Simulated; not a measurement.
# Ru: a two-dimensional strain map

Aim: for Ru, map the energy over biaxial and axial strain.

Program: an electronic-structure code. Level of theory: DFT PBE, scalar-relativistic, plane waves, PAW. These are calculated values, not measurements.

## 1. The structure to begin with

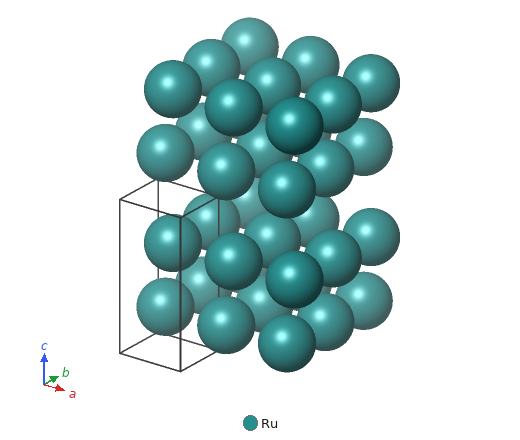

The starting structure, seen slightly off an axis (ruthenium teal). 3×3×2 cells are drawn.

Structure file:

```cif
data_structure
_symmetry_space_group_name_H-M 'P6_3/mmc'
_symmetry_Int_Tables_number 194
_cell_length_a 2.7058
_cell_length_b 2.7058
_cell_length_c 4.2819
_cell_angle_alpha 90.000
_cell_angle_beta 90.000
_cell_angle_gamma 120.000
_cell_volume 27.15
loop_
_atom_site_label
_atom_site_type_symbol
_atom_site_symmetry_multiplicity
_atom_site_Wyckoff_symbol
_atom_site_fract_x
_atom_site_fract_y
_atom_site_fract_z
_atom_site_occupancy
Ru1 Ru 2 c 0.33333 0.66667 0.25000 1
```

No relaxation comes first: the listed cell is the starting point.

## 2. Zero of the scan

input.yaml reads:

```yaml
crystal:
  lattice:
    - [2.7057993342, 0.0, 0.0]
    - [-1.3528996671, 2.343290961, 0.0]
    - [0.0, 0.0, 4.2819]
  atoms:
    - { symbol: Ru, position: [0.3333333333, 0.6666666667, 0.25] }
    - { symbol: Ru, position: [0.6666666667, 0.3333333333, 0.75] }
basis:
  ecutwfc: 420
kpoints:
  mp_grid: { grid: [21, 21, 12] }
hamiltonian:
  xc: pbe
scf:
  occupations: { method: gaussian, width: 0.15 }
output:
  forces: true
  stress: true
  eigenvalues: true
```

Standard output, cut to the lines that bear on the results:

```text
Warning: RAYON_NUM_THREADS=1 ignored (pool sized by the plan → 1); use --threads N
[...]
Pseudopotentials: kind: paw
Pseudopotential: Ru, paw, valence charge 16, recommended cutoff 420 eV (normal), Ru.paw
Functional definition: PBE
[...]
Crystal: 2 atoms, lattice volume = 27.149 Å³
Basis set: ecut = 420 eV, 537 PW (Γ), exchange–correlation on 40×40×60 points (8 copies of the dense FFT grid, shifted against one another)
Bands: 20, of which v1, the nominal top of the filled ones, is band 16 counted from 1 (15 counted from 0)
Symmetry: 24 space group operations
Space group: P63/mmc (ITA 194), of the structure as read, at distance tolerance 3.0e-5 Å
k-points: 336 of 5292
[...]
SCF iter   1: F=—  HF=-11757.376825 eV  |F-HF|=—  |Δ(HF+E_count)|=         —  Δρ=6.47e-3  dr2=2.24e-3  ethr=1.77e-3  ⟨swp⟩=5.0  Hψ=26221  notcnv=0
[...]
SCF iter   6: F=-11757.380286 eV  HF=-11757.380286 eV  |F-HF|=5.06e-10  |Δ(HF+E_count)|=   2.47e-8  Δρ=3.12e-6  dr2=5.65e-10  ethr=1.73e-10  ⟨swp⟩=2.4  Hψ=26042  notcnv=0
[...]
SCF converged after 6 iterations
Free energy (F): -11757.380286 eV
[...]
E sigma→0 (E₀):  -11757.370462 eV
Entropy (-TS):   -0.019648 eV (-9.824 meV/atom)
Fermi energy:    23.539727 eV
[...]
--- Forces (eV/Å), atoms counted from 1 ---
  atom   1  Ru     0.00000000     0.00000000     0.00000000
  atom   2  Ru     0.00000000    -0.00000000     0.00000000
[...]
--- Stress (GPa, compression-positive) ---
        4.937825      -0.000000       0.000000
        0.000000       4.937825       0.000000
        0.000000       0.000000       3.756256
  P = ⅓ Tr σ = 4.5440 GPa (45.440 kbar)
--- Band table (eV; the first three rows and the last of 336) ---
  k-point 0: bands = ["-49.6080", "-49.4027", "-20.0972", "-19.1611", "-19.1611", "-18.9906", "-18.9906", "-18.9497", "15.5418", "17.3230", "20.9292", "20.9292", "21.1051", "21.6112", "21.6112", "22.1367", "22.1367", "24.7121", "24.7121", "24.8186"]
[...]
```

Wall time 12 s (1 thread of an Arm CPU, shared host); peak memory 0.4 GiB.

Reference values: F = -11757.3803 eV; pressure 4.54 GPa; largest force 0.000 eV/Å; gap on the mesh none (metal).

## 3. Next: a two-dimensional strain map

The cell is strained by p along both x and y and by q along z, with fractional coordinates fixed.

## 4. p = -0.080, q = -0.080

Edit input.yaml of step 2 so:

```diff
@@ -2,5 +2,5 @@
   lattice:
-    - [2.7057993342, 0.0, 0.0]
-    - [-1.3528996671, 2.343290961, 0.0]
-    - [0.0, 0.0, 4.2819]
+    - [2.4893353875, 0.0, 0.0]
+    - [-1.2446676937, 2.1558276841, 0.0]
+    - [0.0, 0.0, 3.939348]
   atoms:
```

Standard output, cut to the lines that bear on the results:

```text
Warning: RAYON_NUM_THREADS=1 ignored (pool sized by the plan → 1); use --threads N
[...]
[... 3 set-up lines as earlier in the session ...]
[...]
Crystal: 2 atoms, lattice volume = 21.141 Å³
Basis set: ecut = 420 eV, 391 PW (Γ), exchange–correlation on 36×36×54 points (8 copies of the dense FFT grid, shifted against one another)
Bands: 20, of which v1, the nominal top of the filled ones, is band 16 counted from 1 (15 counted from 0)
[... 1 set-up line as earlier in the session ...]
Space group: P63/mmc (ITA 194), of the structure as read, at distance tolerance 2.8e-5 Å
k-points: 336 of 5292
[...]
SCF iter   1: F=—  HF=-11754.993649 eV  |F-HF|=—  |Δ(HF+E_count)|=         —  Δρ=1.00e-2  dr2=7.96e-3  ethr=1.77e-3  ⟨swp⟩=5.0  Hψ=26551  notcnv=0
[...]
SCF iter   6: F=-11754.988523 eV  HF=-11754.988523 eV  |F-HF|=9.84e-10  |Δ(HF+E_count)|=   3.61e-8  Δρ=3.80e-6  dr2=1.40e-9  ethr=3.13e-10  ⟨swp⟩=5.0  Hψ=24147  notcnv=0
[...]
SCF converged after 6 iterations
Free energy (F): -11754.988523 eV
[...]
E sigma→0 (E₀):  -11754.981514 eV
Entropy (-TS):   -0.014020 eV (-7.010 meV/atom)
Fermi energy:    31.686061 eV
[...]
--- Forces (eV/Å), atoms counted from 1 ---
  atom   1  Ru    -0.00000000     0.00000000     0.00000000
  atom   2  Ru     0.00000000    -0.00000000     0.00000000
[...]
--- Stress (GPa, compression-positive) ---
      151.895505       0.000000       0.000000
       -0.000000     151.895505       0.000000
        0.000000       0.000000     158.309617
  P = ⅓ Tr σ = 154.0335 GPa (1540.335 kbar)
--- Band table (eV; the first three rows and the last of 336) ---
  k-point 0: bands = ["-42.2007", "-41.6415", "-13.3116", "-11.2460", "-11.2460", "-10.8879", "-10.8879", "-10.7908", "22.3088", "23.2113", "27.8456", "27.8456", "28.1345", "28.8686", "28.8686", "29.6296", "29.6296", "33.3292", "33.3292", "33.5582"]
[...]
```

It took 10 s on 1 thread of an Arm CPU, shared host; peak memory 0.38 GiB.

## 5. Point p = -0.080, q = 0.000

Edit input.yaml of step 4 so:

```diff
@@ -4,3 +4,3 @@
     - [-1.2446676937, 2.1558276841, 0.0]
-    - [0.0, 0.0, 3.939348]
+    - [0.0, 0.0, 4.2819]
   atoms:
```

Standard output, cut to the lines that bear on the results:

```text
[...]
SCF converged after 6 iterations
Free energy (F): -11756.097234 eV
[...]
E sigma→0 (E₀):  -11756.090579 eV
Entropy (-TS):   -0.013310 eV (-6.655 meV/atom)
Fermi energy:    28.757012 eV
[...]
--- Forces (eV/Å), atoms counted from 1 ---
  atom   1  Ru     0.00000000    -0.00000000     0.00000000
  atom   2  Ru    -0.00000000     0.00000000     0.00000000
[...]
--- Stress (GPa, compression-positive) ---
      111.353369       0.000000       0.000000
       -0.000000     111.353369       0.000000
        0.000000       0.000000      44.860736
  P = ⅓ Tr σ = 89.1892 GPa (891.892 kbar)
--- Band table (eV; the first three rows and the last of 336) ---
  k-point 0: bands = ["-44.8193", "-44.5266", "-15.5072", "-13.9022", "-13.9022", "-13.8738", "-13.7230", "-13.7230", "19.8118", "21.2416", "24.6629", "25.4730", "25.4730", "26.1290", "26.1290", "27.7686", "27.7686", "29.2926", "30.3161", "30.3161"]
[...]
```

Wall time 11 s (1 thread of an Arm CPU, shared host); peak memory 0.39 GiB.

## 6. Point p = -0.080, q = 0.080

Edit input.yaml of step 5 so:

```diff
@@ -4,3 +4,3 @@
     - [-1.2446676937, 2.1558276841, 0.0]
-    - [0.0, 0.0, 4.2819]
+    - [0.0, 0.0, 4.624452]
   atoms:
```

Standard output, cut to the lines that bear on the results:

```text
Warning: RAYON_NUM_THREADS=1 ignored (pool sized by the plan → 1); use --threads N
[...]
[... 3 set-up lines as earlier in the session ...]
[...]
Crystal: 2 atoms, lattice volume = 24.817 Å³
Basis set: ecut = 420 eV, 477 PW (Γ), exchange–correlation on 36×36×64 points (8 copies of the dense FFT grid, shifted against one another)
Bands: 20, of which v1, the nominal top of the filled ones, is band 16 counted from 1 (15 counted from 0)
[... 1 set-up line as earlier in the session ...]
Space group: P63/mmc (ITA 194), of the structure as read, at distance tolerance 2.9e-5 Å
k-points: 336 of 5292
[...]
SCF iter   1: F=—  HF=-11756.229803 eV  |F-HF|=—  |Δ(HF+E_count)|=         —  Δρ=7.34e-3  dr2=4.27e-3  ethr=1.77e-3  ⟨swp⟩=5.0  Hψ=26407  notcnv=0
[...]
SCF iter   6: F=-11756.229917 eV  HF=-11756.229917 eV  |F-HF|=1.00e-9  |Δ(HF+E_count)|=   5.35e-9  Δρ=4.16e-6  dr2=1.59e-9  ethr=6.39e-11  ⟨swp⟩=2.5  Hψ=25034  notcnv=0
[...]
SCF converged after 6 iterations
Free energy (F): -11756.229917 eV
[...]
E sigma→0 (E₀):  -11756.219532 eV
Entropy (-TS):   -0.020769 eV (-10.384 meV/atom)
Fermi energy:    26.267603 eV
[...]
--- Forces (eV/Å), atoms counted from 1 ---
  atom   1  Ru    -0.00000000    -0.00000000     0.00000000
  atom   2  Ru    -0.00000000     0.00000000     0.00000000
[...]
--- Stress (GPa, compression-positive) ---
       84.654758       0.000000       0.000000
        0.000000      84.654758       0.000000
        0.000000       0.000000     -12.885478
  P = ⅓ Tr σ = 52.1413 GPa (521.413 kbar)
--- Band table (eV; the first three rows and the last of 336) ---
  k-point 0: bands = ["-47.1000", "-46.9493", "-17.4852", "-16.4562", "-16.2068", "-16.2068", "-16.1185", "-16.1185", "17.7639", "19.3679", "21.8481", "23.3558", "23.3558", "23.7703", "23.7703", "25.8914", "26.0420", "26.0420", "27.7461", "27.7461"]
[...]
```

It took 11 s on 1 thread of an Arm CPU, shared host; peak memory 0.39 GiB.

## 7. p = 0.000, q = -0.080

Edit input.yaml of step 6 so:

```diff
@@ -2,5 +2,5 @@
   lattice:
-    - [2.4893353875, 0.0, 0.0]
-    - [-1.2446676937, 2.1558276841, 0.0]
-    - [0.0, 0.0, 4.624452]
+    - [2.7057993342, 0.0, 0.0]
+    - [-1.3528996671, 2.343290961, 0.0]
+    - [0.0, 0.0, 3.939348]
   atoms:
```

Standard output, cut to the lines that bear on the results:

```text
[...]
SCF converged after 6 iterations
Free energy (F): -11756.887986 eV
[...]
E sigma→0 (E₀):  -11756.879946 eV
Entropy (-TS):   -0.016081 eV (-8.040 meV/atom)
Fermi energy:    26.077633 eV
[...]
--- Forces (eV/Å), atoms counted from 1 ---
  atom   1  Ru     0.00000000    -0.00000000     0.00000000
  atom   2  Ru     0.00000000     0.00000000     0.00000000
[...]
--- Stress (GPa, compression-positive) ---
       26.726128       0.000000       0.000000
        0.000000      26.726128       0.000000
        0.000000       0.000000      75.159786
  P = ⅓ Tr σ = 42.8707 GPa (428.707 kbar)
--- Band table (eV; the first three rows and the last of 336) ---
  k-point 0: bands = ["-47.3111", "-46.9249", "-18.0948", "-16.8651", "-16.8651", "-16.5347", "-16.5347", "-16.3539", "17.5831", "18.9748", "22.9542", "22.9542", "23.7520", "23.7520", "23.9705", "23.9705", "24.1706", "27.3603", "27.3603", "28.5689"]
[...]
```

Wall time 12 s (1 thread of an Arm CPU, shared host); peak memory 0.4 GiB.

## 8. At p = 0.000, q = 0.080

Edit input.yaml of step 7 so:

```diff
@@ -4,3 +4,3 @@
     - [-1.3528996671, 2.343290961, 0.0]
-    - [0.0, 0.0, 3.939348]
+    - [0.0, 0.0, 4.624452]
   atoms:
```

Standard output, cut to the lines that bear on the results:

```text
[...]
SCF converged after 6 iterations
Free energy (F): -11757.136690 eV
[...]
E sigma→0 (E₀):  -11757.126906 eV
Entropy (-TS):   -0.019568 eV (-9.784 meV/atom)
Fermi energy:    21.394171 eV
[...]
--- Forces (eV/Å), atoms counted from 1 ---
  atom   1  Ru     0.00000000    -0.00000000     0.00000000
  atom   2  Ru    -0.00000000     0.00000000     0.00000000
[...]
--- Stress (GPa, compression-positive) ---
       -5.703174      -0.000000       0.000000
       -0.000000      -5.703174      -0.000000
        0.000000      -0.000000     -35.305207
  P = ⅓ Tr σ = -15.5705 GPa (-155.705 kbar)
--- Band table (eV; the first three rows and the last of 336) ---
  k-point 0: bands = ["-51.5884", "-51.4812", "-21.8646", "-21.1450", "-21.1450", "-21.1303", "-21.0582", "-21.0582", "13.8598", "15.7591", "18.5917", "19.1303", "19.1303", "19.5810", "19.5810", "20.6740", "20.6740", "21.8426", "22.4618", "22.4618"]
[...]
```

Wall time 13 s (1 thread of an Arm CPU, shared host); peak memory 0.41 GiB.

## 9. Point p = 0.080, q = -0.080

Edit input.yaml of step 8 so:

```diff
@@ -2,5 +2,5 @@
   lattice:
-    - [2.7057993342, 0.0, 0.0]
-    - [-1.3528996671, 2.343290961, 0.0]
-    - [0.0, 0.0, 4.624452]
+    - [2.922263281, 0.0, 0.0]
+    - [-1.4611316405, 2.5307542379, 0.0]
+    - [0.0, 0.0, 3.939348]
   atoms:
```

Standard output, cut to the lines that bear on the results:

```text
[...]
SCF converged after 6 iterations
Free energy (F): -11756.840443 eV
[...]
E sigma→0 (E₀):  -11756.831285 eV
Entropy (-TS):   -0.018316 eV (-9.158 meV/atom)
Fermi energy:    21.638486 eV
[...]
--- Forces (eV/Å), atoms counted from 1 ---
  atom   1  Ru     0.00000000    -0.00000000     0.00000000
  atom   2  Ru    -0.00000000     0.00000000    -0.00000000
[...]
--- Stress (GPa, compression-positive) ---
      -21.667249       0.000000       0.000000
        0.000000     -21.667249       0.000000
        0.000000       0.000000      23.084203
  P = ⅓ Tr σ = -6.7501 GPa (-67.501 kbar)
--- Band table (eV; the first three rows and the last of 336) ---
  k-point 0: bands = ["-51.4292", "-51.1655", "-21.9781", "-21.2013", "-21.2013", "-20.9090", "-20.9090", "-20.7849", "14.0379", "15.7009", "19.0540", "19.0540", "19.2674", "19.2674", "20.0174", "20.0174", "20.7314", "22.6884", "22.6884", "24.7710"]
[...]
```

It took 14 s on 1 thread of an Arm CPU, shared host; peak memory 0.41 GiB.

(Continued in part 2 of 2.)

Hardware used for the timed runs behind this: one thread of Intel Xeon Platinum 8488C (Sapphire Rapids), where recorded. Some machines were shared, and the program was a development build.
